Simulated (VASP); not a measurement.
# Where the states of SiO₂ lie

Quartz (SiO₂), trigonal, space group P3₁21 (No. 152); a = 4.929 Å and c = 5.424 Å. An r²SCAN calculation by VASP (8 × 8 × 6 k-points). The cell was relaxed with r²SCAN. Zero is the top of the valence band.

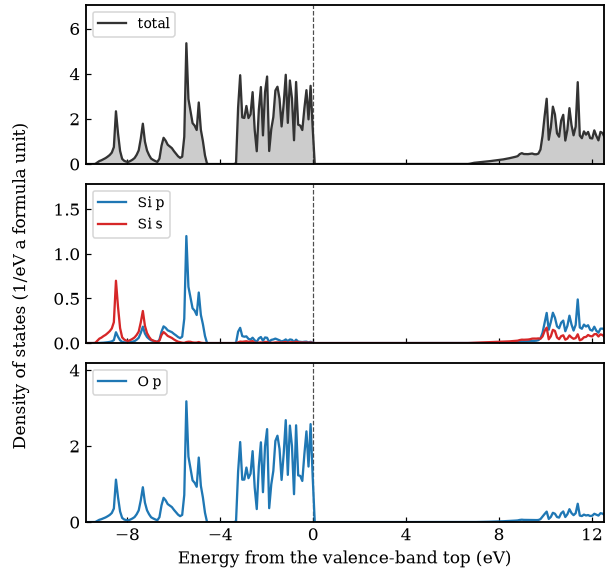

A gap of 6.59 eV parts the filled from the empty states on this mesh. The filled states reach without a break from zero down to about −3.3 eV and hold 8 electrons a formula unit; taken together they are mostly O p (about 65 %). The next group, from −9.3 to −4.7 eV, holds 4 electrons: mostly O p (about 55 %), then Si p (15 %). The run's other 4 electrons a formula unit lie deeper. Gaps from r²SCAN tend to fall short of measured ones. Shares are parts of the total, and like the curves by orbital they count only what lies inside spheres round the atoms.

Measured cost: 62 s on 8 MPI ranks of Intel Xeon 6975P-C (Granite Rapids), shared host (VASP, SCF and DOS, r2SCAN, SiO2, 9 atoms, k-mesh 8×8×6, cutoff 520 eV).
